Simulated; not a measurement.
**Li3MnCoNiO6: relaxation**

The task, for Li3MnCoNiO6: relax the crystal.

Computed with an electronic-structure code (DFT PBE+U+D3(BJ), scalar-relativistic, plane waves, PAW, unless a step's input says otherwise).

**1. The structure to begin with**

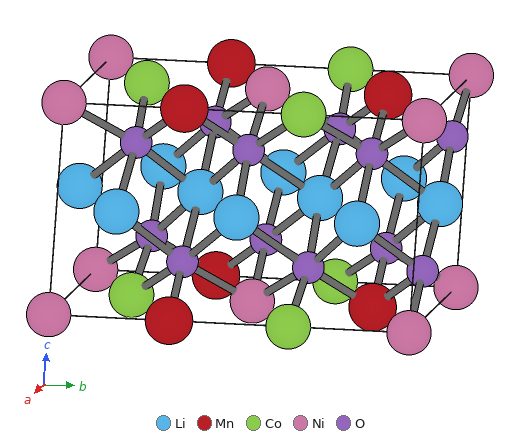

Start, viewed slightly off an axis; lithium blue, manganese red, cobalt green, nickel pink, oxygen purple. Atoms on the faces are drawn again on the opposite ones. The cell drawn here is the conventional one.

Coordinates:

```cif
data_structure
_symmetry_space_group_name_H-M 'P 1'
_symmetry_Int_Tables_number 1
_cell_length_a 5.0942
_cell_length_b 5.0942
_cell_length_c 5.1196
_cell_angle_alpha 99.198
_cell_angle_beta 99.198
_cell_angle_gamma 120.695
_cell_volume 108.12
loop_
_atom_site_label
_atom_site_type_symbol
_atom_site_fract_x
_atom_site_fract_y
_atom_site_fract_z
_atom_site_occupancy
Li1 Li 0.83347 0.16653 0.50000 1
Li2 Li 0.50043 0.49957 0.50000 1
Li3 Li 0.16566 0.83434 0.50000 1
Mn1 Mn 0.66606 0.33394 0.00000 1
Co1 Co 0.33531 0.66469 0.00000 1
Ni1 Ni 0.00008 0.99992 0.00000 1
O1 O 0.73502 0.71966 0.23088 1
O2 O 0.42908 0.08980 0.22583 1
O3 O 0.06731 0.42295 0.22552 1
O4 O 0.91020 0.57092 0.77417 1
O5 O 0.57705 0.93269 0.77448 1
O6 O 0.28034 0.26498 0.76912 1
```

Source of the structure: the Materials Project (structure only).

**2. Quick check of gap, pressure and forces**

The input, input.yaml:

```yaml
crystal:
  lattice:
    - [2.520303, -4.427119, 0.0]
    - [2.520303, 4.427119, 0.0]
    - [-1.654126, 0.0, 4.844998]
  atoms:
    - { symbol: Li, position: [0.833474, 0.166526, 0.5] }
    - { symbol: Li, position: [0.500427, 0.499573, 0.5] }
    - { symbol: Li, position: [0.165658, 0.834342, 0.5] }
    - { symbol: Mn, position: [0.666062, 0.333938, 0.0], spin: 4.0 }
    - { symbol: Co, position: [0.335306, 0.664694, 0.0], spin: 1.0 }
    - { symbol: Ni, position: [8.4e-05, 0.999916, 0.0], spin: 2.0 }
    - { symbol: O, position: [0.73502, 0.719664, 0.23088] }
    - { symbol: O, position: [0.429078, 0.089801, 0.225834] }
    - { symbol: O, position: [0.067307, 0.42295, 0.225519] }
    - { symbol: O, position: [0.910199, 0.570922, 0.774166] }
    - { symbol: O, position: [0.57705, 0.932693, 0.774481] }
    - { symbol: O, position: [0.280336, 0.26498, 0.76912] }
basis:
  ecutwfc: 420
kpoints:
  mp_grid: { grid: [4, 4, 4] }
hamiltonian:
  xc: pbe
  dispersion: d3bj
  hubbard:
    sites:
      - { species: Mn, l: d, u_eff: 3.9 }
      - { species: Co, l: d, u_eff: 3.32 }
      - { species: Ni, l: d, u_eff: 6.2 }
scf:
  occupations: { method: gaussian, width: 0.1 }
  lower_state_search: "off"
output:
  forces: true
  stress: true
  eigenvalues: true
  populations: true
magnetization:
  spin_polarized: true
```

Started as:

```console
dft run input.yaml --threads 2 --pin off --max-ram 5120MiB --backend cpu --events-out ev --progress --plain --runs-dir out
```

Log, shortened:

```text
Warning: RAYON_NUM_THREADS=2 ignored (pool sized by the plan → 2); use --threads N
Li: projections on atomic orbitals take those of the free atom 1s2 2s1, of charge +0.00 (hamiltonian.pseudopotentials.projection_atoms); the dataset's partial waves leave at most 8.9e-11 of an orbital's norm unspanned inside its sphere
Mn: projections on atomic orbitals take those of the free atom [Ne] 3s2 3p6 3d5 4s2, of charge +0.00 (hamiltonian.pseudopotentials.projection_atoms); the dataset's partial waves leave at most 9.0e-7 of an orbital's norm unspanned inside its sphere
[...]
--- Stress (GPa, compression-positive) ---
       -7.406151      -0.000000      -1.452812
       -0.000000     -11.228140      -0.000000
       -1.452652      -0.000000      -9.055508
  P = ⅓ Tr σ = -9.2299 GPa (-92.299 kbar)
--- Band table (eV; the first three rows and the last of 48) ---
[...]
Occupation matrices written to <dir>
--- Löwdin populations: 12 sites ---
  site symbol       q [e]    m [muB]
     0     Li      2.2813     0.0037
     1     Li      2.2827     0.0042
     2     Li      2.2828     0.0039
     3     Mn     13.5625     3.1584
     4     Co     15.8924     0.0328
     5     Ni     16.7800     1.6992
     6      O      6.9053     0.0101
     7      O      6.8975     0.0234
     8      O      6.8993     0.0024
     9      O      6.8975     0.0234
    10      O      6.8993     0.0024
    11      O      6.9053     0.0101
  spilling = 0.005412 (of n_electrons = 95.000000)
```

Run time: 80 s. Hardware: 2 threads of Arm Neoverse V1, shared host; peak memory 0.65 GiB.

Per atom:

| atom | moment in the atom's sphere (μB) | Löwdin electrons |
| --- | --- | --- |
| Li1 | 0.00 | 2.28 |
| Li2 | 0.00 | 2.28 |
| Li3 | 0.00 | 2.28 |
| Mn4 | 2.78 | 13.56 |
| Co5 | 0.02 | 15.89 |
| Ni6 | 1.70 | 16.78 |
| O7 | 0.00 | 6.91 |
| O8 | 0.01 | 6.90 |
| O9 | -0.01 | 6.90 |
| O10 | 0.01 | 6.90 |
| O11 | -0.01 | 6.90 |
| O12 | 0.00 | 6.91 |

The Löwdin counts miss 0.51 of the 95 electrons, which the atomic orbitals do not span, so they are no charges.

From the probe: pressure -9.2 GPa, largest force 1.08 eV/Å, gap on this mesh 1.48 eV. Stress or forces are large, so a loose relaxation on a coarse mesh comes first.

**3. A loose first relaxation**

input.yaml, as its differences from that of step 2:

```diff
@@ -9,5 +9,5 @@
     - { symbol: Li, position: [0.165658, 0.834342, 0.5] }
-    - { symbol: Mn, position: [0.666062, 0.333938, 0.0], spin: 4.0 }
-    - { symbol: Co, position: [0.335306, 0.664694, 0.0], spin: 1.0 }
-    - { symbol: Ni, position: [8.4e-05, 0.999916, 0.0], spin: 2.0 }
+    - { symbol: Mn, position: [0.666062, 0.333938, 0.0], spin: 3.06 }
+    - { symbol: Co, position: [0.335306, 0.664694, 0.0] }
+    - { symbol: Ni, position: [8.4e-05, 0.999916, 0.0], spin: 1.86 }
     - { symbol: O, position: [0.73502, 0.719664, 0.23088] }
@@ -21,3 +21,3 @@
 kpoints:
-  mp_grid: { grid: [4, 4, 4] }
+  mp_grid: { grid: [6, 6, 4] }
 hamiltonian:
@@ -32,3 +32,2 @@
   occupations: { method: gaussian, width: 0.1 }
-  lower_state_search: "off"
 output:
@@ -40 +39,6 @@
   spin_polarized: true
+relax:
+  adjacent_minimum: "off"
+  f_tol: 0.05
+  max_steps: 70
+  cell: { stress_tol: 0.5 }
```

Started as:

```console
dft run input.yaml --threads 2 --pin off --max-ram 5120MiB --backend cpu --events-out ev --progress --plain --runs-dir out
```

Log:

```text
Warning: RAYON_NUM_THREADS=2 ignored (pool sized by the plan → 2); use --threads N
Li: projections on atomic orbitals take those of the free atom 1s2 2s1, of charge +0.00 (hamiltonian.pseudopotentials.projection_atoms); the dataset's partial waves leave at most 8.9e-11 of an orbital's norm unspanned inside its sphere
Mn: projections on atomic orbitals take those of the free atom [Ne] 3s2 3p6 3d5 4s2, of charge +0.00 (hamiltonian.pseudopotentials.projection_atoms); the dataset's partial waves leave at most 9.0e-7 of an orbital's norm unspanned inside its sphere
Co: projections on atomic orbitals take those of the free atom [Ne] 3s2 3p6 3d7 4s2, of charge +0.00 (hamiltonian.pseudopotentials.projection_atoms); the dataset's partial waves leave at most 1.4e-6 of an orbital's norm unspanned inside its sphere
Ni: projections on atomic orbitals take those of the free atom [Ne] 3s2 3p6 3d8 4s2, of charge +0.00 (hamiltonian.pseudopotentials.projection_atoms); the dataset's partial waves leave at most 1.6e-6 of an orbital's norm unspanned inside its sphere
O: projections on atomic orbitals take those of the free atom [He] 2s2 2p4, of charge +0.00 (hamiltonian.pseudopotentials.projection_atoms); the dataset's partial waves leave at most 1.9e-8 of an orbital's norm unspanned inside its sphere
Engine: dft, aarch64-unknown-linux-gnu
Pseudopotentials: kind: paw
Pseudopotential: Li, paw, valence charge 3, recommended cutoff 420 eV (normal), Li.paw
Pseudopotential: Mn, paw, valence charge 15, recommended cutoff 420 eV (normal), Mn.paw
Pseudopotential: Co, paw, valence charge 17, recommended cutoff 420 eV (normal), Co.paw
Pseudopotential: Ni, paw, valence charge 18, recommended cutoff 420 eV (normal), Ni.paw
Pseudopotential: O, paw, valence charge 6, recommended cutoff 420 eV (normal), O.paw
Functional definition: PBE
  parameter kappa = 0.804
  parameter beta = 0.06672455060314922
  exchange = pbe_x(kappa = kappa, mu = beta*pi^2/3)
  correlation = pbe_c(beta = beta)
Crystal: 12 atoms, lattice volume = 108.118 Å³
Basis set: ecut = 420 eV, 2119 PW (Γ), exchange–correlation on 72×72×72 points (8 copies of the dense FFT grid, shifted against one another)
Bands: 62, of which v1, the nominal top of the filled ones, is band 48 counted from 1 (47 counted from 0)
Symmetry: 2 space group operations
Space group: C2 (ITA 5), of the structure as read, at distance tolerance 4.8e-5 Å
Magnetic group: BNS 5.13 (UNI 20), of the structure as read, at distance tolerance 4.8e-5 Å
k-points: 47 of 144 (time reversal used)
Non-local potential: Li, projectors of the file, l = 0: 3, l = 1: 2, l = 2: 1
Non-local potential: Mn, projectors of the file, l = 0: 3, l = 1: 2, l = 2: 3, l = 3: 1
Non-local potential: Co, projectors of the file, l = 0: 3, l = 1: 2, l = 2: 3, l = 3: 1
Non-local potential: Ni, projectors of the file, l = 0: 3, l = 1: 2, l = 2: 3, l = 3: 1
Non-local potential: O, projectors of the file, l = 0: 2, l = 1: 2, l = 2: 1
PAW form: soft (Blöchl's): semilocal exchange-correlation on the pseudo side does not see the compensation charge
PAW one-centre angular grid: Li, 110 points (default); XC on 64 Gauss nodes
PAW one-centre angular grid: Mn, 590 points (default); XC on 64 Gauss nodes
PAW one-centre angular grid: Co, 590 points (default); XC on 64 Gauss nodes
PAW one-centre angular grid: Ni, 590 points (default); XC on 64 Gauss nodes
PAW one-centre angular grid: O, 110 points (default); XC on 64 Gauss nodes
Initial density: superposition of atomic densities (chi_scale 0.1, normalization cell, long waves kept (reshape's long-wave potential 0.12 eV rms))
Starting moments: Σ|m| = 4.92 μB on 2 of 12 sites
Initial wavefunctions: pseudopotential atomic-orbital guess
Functional: x = pbe(κ = 0.804, μ = 0.2195149727645171), c = pbe(β = 0.06672455060314922)
SCF iter   1: F=—  HF=-18898.523171 eV  |F-HF|=—  |Δ(HF+E_count)|=         —  Δρ=2.66e-1 (↑1.89e-1 ↓2.66e-1)  dr2=1.69e2  dr2_m=5.95e0  M=3.373 μB ∫|m|=3.931 μB  β_m=0.30  ethr=3.10e-3  ⟨swp⟩=5.7  Hψ=20432  notcnv=0  defer=110
[... 86 lines left out ...]
Per-site moments (μB) at R_I (Å): [(-0.0029152452367288643, 0.8377116637940635), (-0.003001116737211225, 0.8332763993421222), (-0.002740606301903562, 0.8348381376065034), (2.7491075250838275, 0.7951565192545131), (0.013744399733383568, 0.8003552970159797), (-1.6672196516681668, 0.8492270954868485), (-0.06949669656727328, 0.7991848603070453), (-0.06968764960877524, 0.7959544705271656), (-0.0715950545162705, 0.7951565192545132), (-0.06968764960877512, 0.7959544705271656), (-0.07159505451627052, 0.7951565192545131), (-0.06949669656727316, 0.7991848603070455)]
Free energy (F): -18884.895264 eV
Harris-Foulkes:  -18884.895264 eV  (|F-HF|=1.24e-10)
Internal energy: -18884.895264 eV  (E = F + TS)
E sigma→0 (E₀):  -18884.895264 eV
Fermi energy:    10.146035 eV
--- Per-component energies (eV) ---
  E_band       = -1325.694816
  E_kinetic    = 2145.773258
  E_local      = -13359.052445  (includes V_loc(G=0)·N_el)
  E_nonlocal   = 1522.508418
  E_hartree    = 5508.378342
  E_xc         = -832.432485
  E_vxc        = -1066.637428  (∫ρ·V_xc dr)
  E_hubbard    = 4.881312  (on-site DFT+U / exact-exchange correction)
  E_vhub       = -37.953964  (the Hubbard potential's part of the band-sum identity)
  E_paw        = -5448.870796  (= ΣΔE_a)
  E_vpaw       = -1547.104408  (= ΣTr[D̂ρ^β])
  E_aug_tail   = 0.015385  (compensation charges beyond the density's cutoff)
  E_ewald      = -8423.461811
  E_disp       = -2.634443  (pairwise vdW)
  E_smearing   = -0.000000  (= −TS)
  E_closure    = 0.000000  (closes the sum)
  Σ components = -18884.895264   (vs F -18884.895264, Δ=0.00e0)
--- Forces (eV/Å), atoms counted from 1 ---
  atom   1  Li     0.00000000    -0.00146262    -0.00000000
  atom   2  Li     0.00000000     0.00344084    -0.00000000
  atom   3  Li     0.00000000    -0.01128735     0.00000000
  atom   4  Mn     0.00000000     0.00878501    -0.00000000
  atom   5  Co     0.00000000     0.03251659    -0.00000000
  atom   6  Ni     0.00000000     0.00469979    -0.00000000
  atom   7  O     -0.01317048    -0.00317516     0.01250060
  atom   8  O     -0.00038250    -0.00866689     0.00669780
  atom   9  O      0.01085814    -0.00650743     0.02704348
  atom  10  O      0.00038250    -0.00866689    -0.00669780
  atom  11  O     -0.01085814    -0.00650743    -0.02704348
  atom  12  O      0.01317048    -0.00317516    -0.01250060
  max |Σ_I F_I| component: 6.70e-6 eV/Å
--- Stress (GPa, compression-positive) ---
       -0.391035       0.000000      -0.036092
        0.000000      -0.308196      -0.000000
       -0.036057      -0.000000      -0.223661
  P = ⅓ Tr σ = -0.3076 GPa (-3.076 kbar)
--- Band table (eV; the first three rows and the last of 94) ---
[... 4 lines left out ...]
Occupation matrices written to <dir>
--- Relaxed structure (5 steps of the walk, 5 accepted, 1 SCFs on fresh bases) ---
  F+E_penalty+E_count = -18884.89526360 eV   max|allowed force component| = 3.252e-2 eV/Å   (the final SCF, on the basis selected at the relaxed cell)
  cell:  # Å, volume = 101.6087 Å³
    - [2.493788778840759, -4.316695546822425, -0.008716867332080288]
    - [2.493788778840759, 4.316695546822425, -0.008716867332080292]
    - [-1.6534813720330226, 4.652131984171414e-18, 4.7252128560810895]
  atoms:
    - { symbol: Li, position: [0.8344236401472263, 0.16557635985277375, 0.49999999999999994] }
    - { symbol: Li, position: [0.49618819189806895, 0.5038118081019309, 0.49999999999999994] }
    - { symbol: Li, position: [0.16712248503100852, 0.8328775149689913, 0.49999999999999994] }
    - { symbol: Mn, position: [0.6668936138002408, 0.33310638619975913, 0.0] }
    - { symbol: Co, position: [0.3335918695938685, 0.6664081304061316, 0.0] }
    - { symbol: Ni, position: [0.0004107700540058602, 0.9995892299459941, -2.168404344971009e-19] }
    - { symbol: O, position: [0.7245920306314975, 0.7221157895231922, 0.22964287428712557] }
    - { symbol: O, position: [0.43024926306887823, 0.07716825457452271, 0.2260065543497782] }
    - { symbol: O, position: [0.07361190360618743, 0.42779872373326744, 0.22626664353283094] }
    - { symbol: O, position: [0.9228317454254773, 0.5697507369311219, 0.7739934456502219] }
    - { symbol: O, position: [0.5722012762667323, 0.9263880963938125, 0.773733356467169] }
    - { symbol: O, position: [0.2778842104768075, 0.27540796936850226, 0.7703571257128745] }
--- Löwdin populations: 12 sites ---
  site symbol       q [e]    m [muB]
     0     Li      2.2805     0.0010
     1     Li      2.2810     0.0008
     2     Li      2.2805     0.0012
     3     Mn     13.5797     3.1163
     4     Co     15.8912     0.0236
     5     Ni     16.7923    -1.6535
     6      O      6.9056    -0.0835
     7      O      6.8924    -0.0843
     8      O      6.8964    -0.0860
     9      O      6.8924    -0.0843
    10      O      6.8964    -0.0860
    11      O      6.9056    -0.0835
  spilling = 0.005326 (of n_electrons = 95.000000)
```

It took 10 min on 2 threads of Arm Neoverse V1, shared host; peak memory 1.1 GiB.

The steps of the relaxation:

```csv
step,E - E(step 1) (eV/cell),largest force component (eV/Å),pressure (GPa),volume (Å³)
1,0.0000,0.8638,-9.34,108.12
2,-0.2758,0.4925,-5.14,104.78
3,-0.3858,0.1248,1.30,100.95
4,-0.3891,0.1000,0.33,101.29
5,-0.3894,0.0327,0.05,101.61
6,-0.3680,0.0325,-0.31,101.61
```

Step 1 is the start. Step 6 repeats the geometry before it on a plane-wave basis chosen anew for that cell, so its energy need not be comparable with the rows above.

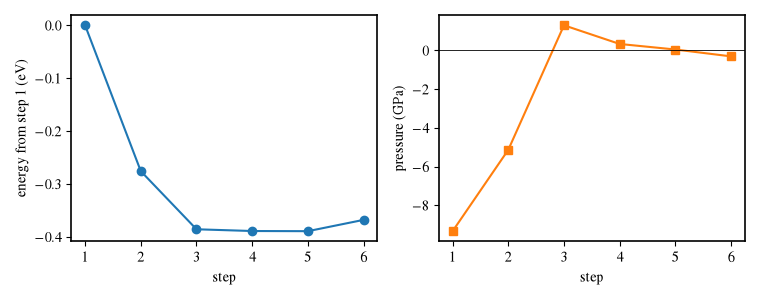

Energy and pressure along the relaxation.

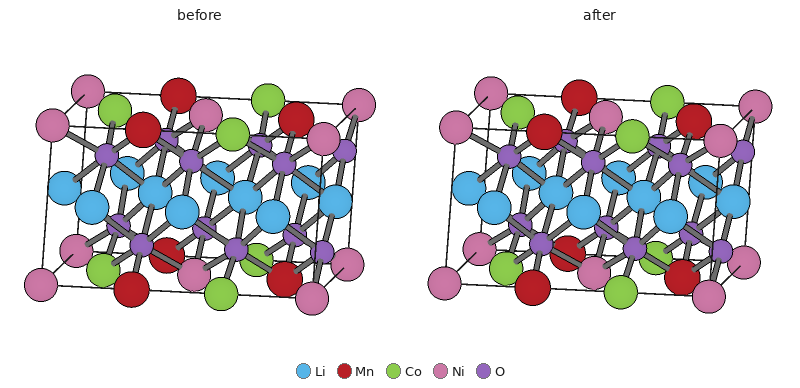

The structure before (left) and after (right) the relaxation, drawn at the same scale.

Lengths and angles in the start's conventional setting:

|  | before | after | change |
| --- | --- | --- | --- |
| a (Å) | 5.041 | 4.988 | -1.1 % |
| b (Å) | 8.854 | 8.633 | -2.5 % |
| c (Å) | 5.120 | 5.006 | -2.2 % |
| β (°) | 108.85 | 109.49 | +0.6 % |
| volume (Å³/atom) | 9.01 | 8.47 | -6.0 % |
| shortest distance (Å) | 1.927 | 1.928 | 0.0 % |
| space group (0.01 Å) | C2 | C2 | same |

Forces and stress were held to the start's 2 operations: a distortion of lower symmetry was not tested.

By site:

| atom | moment in the atom's sphere (μB) | Löwdin electrons |
| --- | --- | --- |
| Li1 | 0.00 | 2.28 |
| Li2 | 0.00 | 2.28 |
| Li3 | 0.00 | 2.28 |
| Mn4 | 2.75 | 13.58 |
| Co5 | 0.01 | 15.89 |
| Ni6 | -1.67 | 16.79 |
| O7 | -0.07 | 6.91 |
| O8 | -0.07 | 6.89 |
| O9 | -0.07 | 6.90 |
| O10 | -0.07 | 6.89 |
| O11 | -0.07 | 6.90 |
| O12 | -0.07 | 6.91 |

The Löwdin counts miss 0.51 of the 95 electrons, which the atomic orbitals do not span, so they are no charges.

[end of part 1 of 3]
